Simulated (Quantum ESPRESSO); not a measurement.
# BaMn2P2: parallel and opposed starts

A self-consistent run ends on one state, which hangs on the start. Several orders of BaMn2P2 are started in Quantum ESPRESSO and their energies compared.

Program: Quantum ESPRESSO 7.5. Level of theory: PBE; plane waves with GBRV 1.5 PBE potentials, no spin-orbit coupling. Results are calculated unless marked as measured.

**Measured values to reproduce.**

For BaMn2P2, tetragonal ThCr2Si2-type (quoted from earlier work), “Nature of the Magnetic Order in BaMn2As2” (2009, arxiv:0907.4094) quotes earlier work: moment (ordered moment per Mn) 4.2 ± 0.1 μB [literature value cited for comparison; measurement temperature and sample form not stated …].

## (1) Starting point

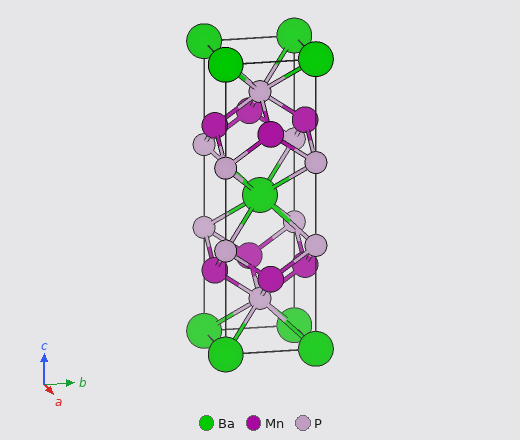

The cell as given, slightly off an axis (barium green, manganese purple, phosphorus pink). This picture shows the conventional cell, with its axes. Some periodic images of atoms are drawn too.

Coordinates:

```cif
data_structure
_symmetry_space_group_name_H-M 'I4/mmm'
_symmetry_Int_Tables_number 139
_cell_length_a 4.0370
_cell_length_b 4.0370
_cell_length_c 13.0610
_cell_angle_alpha 90.000
_cell_angle_beta 90.000
_cell_angle_gamma 90.000
_cell_volume 212.86
loop_
_atom_site_label
_atom_site_type_symbol
_atom_site_symmetry_multiplicity
_atom_site_Wyckoff_symbol
_atom_site_fract_x
_atom_site_fract_y
_atom_site_fract_z
_atom_site_occupancy
Ba1 Ba 2 a 0.00000 0.00000 0.00000 1
Mn1 Mn 4 d 0.00000 0.50000 0.25000 1
P1 P 4 e 0.00000 0.00000 0.35700 1
```

The cell comes from the Crystallography Open Database.

## (2) Run 1, typed as ferro ++

The signs are those of the starting moments on the seeded atoms, the atoms that are given a moment.

File pw.in:

```
&CONTROL
  calculation = 'scf'
  prefix = 'pwscf'
  outdir = './tmp'
  pseudo_dir = './pseudo'
  disk_io = 'nowf'
  tprnfor = .true.
  tstress = .true.
/
&SYSTEM
  ibrav = 0
  celldm(1) = 8
  nat = 5
  ntyp = 3
  ecutwfc = 40
  ecutrho = 280
  nbnd = 38
  occupations = 'smearing'
  smearing = 'fd'
  degauss = 0.00367493
  nspin = 2
  starting_magnetization(1) = 0
  starting_magnetization(2) = 0.2333
  starting_magnetization(3) = 0
/
&ELECTRONS
  conv_thr = 1d-08
  electron_maxstep = 150
  mixing_beta = 0.3
/
ATOMIC_SPECIES
Ba    137.3270 ba_pbe_v1.uspp.F.UPF
Mn     54.9380 mn_pbe_v1.5.uspp.F.UPF
P      30.9738 p_pbe_v1.5.uspp.F.UPF
CELL_PARAMETERS alat
  -0.4768015228196    0.4768015228196    1.5426070571086
   0.4768015228196   -0.4768015228196    1.5426070571086
   0.4768015228196    0.4768015228196   -1.5426070571086
ATOMIC_POSITIONS crystal
Ba      0.0000000000    0.0000000000    0.0000000000
Mn      0.7500000000    0.2500000000    0.5000000000
Mn      0.2500000000    0.7500000000    0.5000000000
P       0.3570000000    0.3570000000    0.0000000000
P       0.6430000000    0.6430000000    0.0000000000
K_POINTS automatic
16 16 16 0 0 0
```

Run with:

```bash
OMP_NUM_THREADS=1 mpirun -n 8 pw.x -nk 8 -in pw.in > pw.out
```

The program printed:

```text
Program PWSCF v.7.5 starts

     Message from routine setup:
     using ibrav=0 with symmetry is DISCOURAGED, use correct ibrav instead

     K-points division:     npool     =       8
     Subspace diagonalization in iterative solution of the eigenvalue problem:

     G-vector sticks info
     --------------------
     sticks:   dense  smooth     PW     G-vecs:    dense   smooth      PW
     Sum        2957    1685    601                56809    24581    5149

     Using Slab Decomposition

     bravais-lattice index     =            0
     lattice parameter (alat)  =       8.0000  a.u.
     unit-cell volume          =     718.2250 (a.u.)^3
     number of atoms/cell      =            5
     number of atomic types    =            3
     number of electrons       =        50.00
     number of Kohn-Sham states=           38
     kinetic-energy cutoff     =      40.0000  Ry
     charge density cutoff     =     280.0000  Ry
     scf convergence threshold =      1.0E-08
     mixing beta               =       0.3000
     number of iterations used =            8  plain     mixing
     Exchange-correlation=  SLA  PW   PBX  PBC
                           (   1   4   3   4   0   0   0)

     celldm(1)=   8.000000  celldm(2)=   0.000000  celldm(3)=   0.000000
     celldm(4)=   0.000000  celldm(5)=   0.000000  celldm(6)=   0.000000

     crystal axes: (cart. coord. in units of alat)
               a(1) = (  -0.476802   0.476802   1.542607 )
               a(2) = (   0.476802  -0.476802   1.542607 )
               a(3) = (   0.476802   0.476802  -1.542607 )

     reciprocal axes: (cart. coord. in units 2 pi/alat)
               b(1) = (  0.000000  1.048654  0.324127 )
               b(2) = (  1.048654  0.000000  0.324127 )
               b(3) = (  1.048654  1.048654  0.000000 )

     PseudoPot. # 1 for Ba read from file:
     ba_pbe_v1.uspp.F.UPF
     Pseudo is Ultrasoft + core correction, Zval = 10.0
     Generated by new atomic code, or converted to UPF format
     Using radial grid of  907 points,  7 beta functions with:
                l(1) =   0
                l(2) =   0
                l(3) =   1
                l(4) =   1
                l(5) =   2
                l(6) =   2
                l(7) =   3
     Q(r) pseudized with  6 coefficients,  rinner =    1.700   1.700   1.700
                                                       1.700   1.700   1.700
                                                       1.700

     PseudoPot. # 2 for Mn read from file:
     mn_pbe_v1.5.uspp.F.UPF
     Pseudo is Ultrasoft + core correction, Zval = 15.0
     Generated by new atomic code, or converted to UPF format
     Using radial grid of  859 points,  6 beta functions with:
                l(1) =   0
                l(2) =   0
                l(3) =   1
                l(4) =   1
                l(5) =   2
                l(6) =   2
     Q(r) pseudized with  8 coefficients,  rinner =    0.950   0.950   0.950
                                                       0.950   0.950

     PseudoPot. # 3 for P  read from file:
     p_pbe_v1.5.uspp.F.UPF
     Pseudo is Ultrasoft + core correction, Zval =  5.0
     Generated by new atomic code, or converted to UPF format
     Using radial grid of  903 points,  6 beta functions with:
                l(1) =   0
                l(2) =   0
                l(3) =   1
                l(4) =   1
                l(5) =   2
                l(6) =   2
     Q(r) pseudized with  8 coefficients,  rinner =    1.300   1.300   1.300
                                                       1.300   1.300

     atomic species   valence    mass     pseudopotential
     Ba               10.00   137.32700     Ba( 1.00)
     Mn               15.00    54.93800     Mn( 1.00)
     P                 5.00    30.97380     P ( 1.00)

     Starting magnetic structure
     atomic species   magnetization
     Ba              0.000
     Mn              0.233
     P               0.000

     16 Sym. Ops., with inversion, found

   Cartesian axes

     site n.     atom                  positions (alat units)
         1        Ba     tau(   1) = (   0.0000000   0.0000000   0.0000000  )
         2        Mn     tau(   2) = (   0.0000000   0.4768015   0.7713035  )
         3        Mn     tau(   3) = (   0.4768015   0.0000000   0.7713035  )
         4        P      tau(   4) = (  -0.0000000   0.0000000   1.1014214  )
         5        P      tau(   5) = (  -0.0000000  -0.0000000   1.9837927  )

     number of k points=   349  Fermi-Dirac smearing, width (Ry)=  0.0037

     Number of k-points >= 100: set verbosity='high' to print them.

     Dense  grid:    56809 G-vectors     FFT dimensions: (  72,  72,  72)

     Smooth grid:    24581 G-vectors     FFT dimensions: (  60,  60,  60)

     Check: negative core charge=   -0.000025
     Generating pointlists ...
     new r_m :   0.3324 (alat units)  2.6592 (a.u.) for type    1
     new r_m :   0.2392 (alat units)  1.9138 (a.u.) for type    2
     new r_m :   0.2392 (alat units)  1.9138 (a.u.) for type    3

     Initial potential from superposition of free atoms

     starting charge      48.9845, renormalised to      50.0000

     negative rho (up, down):  4.827E-02 4.829E-02
     Starting wfcs are   47 randomized atomic wfcs

     Self-consistent Calculation

     iteration #  1     ecut=    40.00 Ry     beta= 0.30
     Davidson diagonalization with overlap
     ethr =  1.00E-02,  avg # of iterations =  4.0

     negative rho (up, down):  4.635E-02 4.637E-02

     total energy              =    -523.39513864 Ry
     estimated scf accuracy    <       1.96926456 Ry

     total magnetization       =     5.22 Bohr mag/cell
     absolute magnetization    =     5.59 Bohr mag/cell

     iteration #  2     ecut=    40.00 Ry     beta= 0.30
     Davidson diagonalization with overlap
     ethr =  3.94E-03,  avg # of iterations =  2.4

     negative rho (up, down):  4.599E-02 4.605E-02

     total energy              =    -523.45097578 Ry
     estimated scf accuracy    <       4.54170621 Ry

     total magnetization       =     4.07 Bohr mag/cell
     absolute magnetization    =     4.91 Bohr mag/cell

     iteration #  3     ecut=    40.00 Ry     beta= 0.30
     Davidson diagonalization with overlap
     ethr =  3.94E-03,  avg # of iterations =  1.3

     negative rho (up, down):  4.461E-02 4.475E-02

     total energy              =    -523.94239829 Ry
     estimated scf accuracy    <       0.10659214 Ry

     total magnetization       =     5.76 Bohr mag/cell
     absolute magnetization    =     6.22 Bohr mag/cell

     [... further iterations left out ...]

     iteration # 13     ecut=    40.00 Ry     beta= 0.30
     Davidson diagonalization with overlap
     ethr =  8.04E-11,  avg # of iterations =  1.9

     negative rho (up, down):  4.294E-02 4.335E-02

     total energy              =    -523.96162620 Ry
     estimated scf accuracy    <       0.00000003 Ry

     total magnetization       =     5.69 Bohr mag/cell
     absolute magnetization    =     6.36 Bohr mag/cell

     iteration # 14     ecut=    40.00 Ry     beta= 0.30
     Davidson diagonalization with overlap
     ethr =  6.46E-11,  avg # of iterations =  3.5

     negative rho (up, down):  4.294E-02 4.335E-02

     total energy              =    -523.96162632 Ry
     estimated scf accuracy    <       0.00000005 Ry

     total magnetization       =     5.69 Bohr mag/cell
     absolute magnetization    =     6.36 Bohr mag/cell

     iteration # 15     ecut=    40.00 Ry     beta= 0.30
     Davidson diagonalization with overlap
     ethr =  6.46E-11,  avg # of iterations =  3.0

     negative rho (up, down):  4.294E-02 4.335E-02

     total energy              =    -523.96162641 Ry
     estimated scf accuracy    <       0.00000012 Ry

     total magnetization       =     5.68 Bohr mag/cell
     absolute magnetization    =     6.36 Bohr mag/cell

     iteration # 16     ecut=    40.00 Ry     beta= 0.30
     Davidson diagonalization with overlap
     ethr =  6.46E-11,  avg # of iterations =  3.0

     negative rho (up, down):  4.294E-02 4.335E-02

     Magnetic moment per site  (integrated on atomic sphere of radius R)
     atom   1 (R=0.332)  charge=  7.9011  magn=  0.0114
     atom   2 (R=0.239)  charge= 13.1160  magn=  2.7547
     atom   3 (R=0.239)  charge= 13.1160  magn=  2.7547
     atom   4 (R=0.239)  charge=  3.0551  magn= -0.1033
     atom   5 (R=0.239)  charge=  3.0551  magn= -0.1033

     End of self-consistent calculation

     Number of k-points >= 100: set verbosity='high' to print the bands.

     the Fermi energy is    10.3163 ev

!    total energy              =    -523.96162646 Ry
     estimated scf accuracy    <          6.4E-09 Ry
     smearing contrib. (-TS)   =      -0.00329567 Ry
     internal energy E=F+TS    =    -523.95833080 Ry

     The total energy is F=E-TS. E is the sum of the following terms:
     one-electron contribution =    -369.41196944 Ry
     hartree contribution      =     203.27932981 Ry
     xc contribution           =     -92.73083689 Ry
     ewald contribution        =    -265.09485429 Ry

     total magnetization       =     5.68 Bohr mag/cell
     absolute magnetization    =     6.36 Bohr mag/cell

     convergence has been achieved in  16 iterations

     negative rho (up, down):  4.294E-02 4.335E-02

     Forces acting on atoms (cartesian axes, Ry/au):

     atom    1 type  1   force =     0.00000000    0.00000000    0.00000000
     atom    2 type  2   force =     0.00000000    0.00000000    0.00000000
     atom    3 type  2   force =     0.00000000    0.00000000    0.00000000
     atom    4 type  3   force =     0.00000000    0.00000000   -0.04995769
     atom    5 type  3   force =    -0.00000000   -0.00000000    0.04995769

     Total force =     0.070651     Total SCF correction =     0.000029

     Computing stress (Cartesian axis) and pressure

     negative rho (up, down):  4.294E-02 4.335E-02
          total   stress  (Ry/bohr**3)                   (kbar)     P=      -72.86
  -0.00052917   0.00000000   0.00000000          -77.84        0.00        0.00
   0.00000000  -0.00052917   0.00000000            0.00      -77.84        0.00
   0.00000000   0.00000000  -0.00042752            0.00        0.00      -62.89

=------------------------------------------------------------------------------=
   JOB DONE.
=------------------------------------------------------------------------------=
```

Run time: 26 min. Hardware: 8 MPI ranks of Arm Neoverse N1, shared host; peak memory 2.6 GiB; 3.4 h of CPU time.

Spin moment in the atom's sphere by atom:

| atom | spin moment in the atom's sphere (μB) |
| --- | --- |
| Ba1 | 0.01 |
| Mn2 | 2.75 |
| Mn3 | 2.75 |
| P4 | -0.10 |
| P5 | -0.10 |

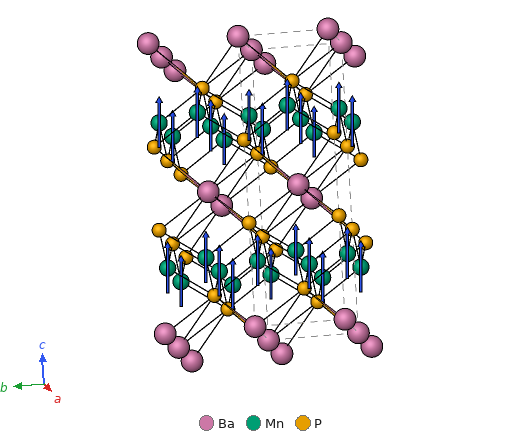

Spin moment in the atom's sphere as arrows, the longest 2.75 μB. Up and down stand for the sign. Arrows give size and sign along the axis of quantisation, drawn up and down the page. 2×2×1 conventional cells are drawn. Some periodic images of atoms are drawn too.

Numbers from this step:

| Quantity | Value |
| --- | --- |
| smearing term TS | 0.04484 eV |
| pressure | -7.286 GPa |
| magnetization | 5.683 μB |
| absolute magnetization | 6.357 μB |
| final state | ferromagnetic |

(Part 1 of 2 ends here.)

[Logs and program files are shortened in this print: banners, set-up blocks, solver, clock and traceback lines can be left out without a mark of their own.]

[Logs are printed without paths, hosts, clocks, repeated set-up lines and the standing remarks that a program may print on its own settings, such as how far it seeks lower states.]

[Hosts, paths, dates, database ids (printed as entryN), source tags and the programs' standing remarks are cut or masked in the printed files.]

[Where a cell is said to come from a database of computed structures, the database is the Materials Project.]
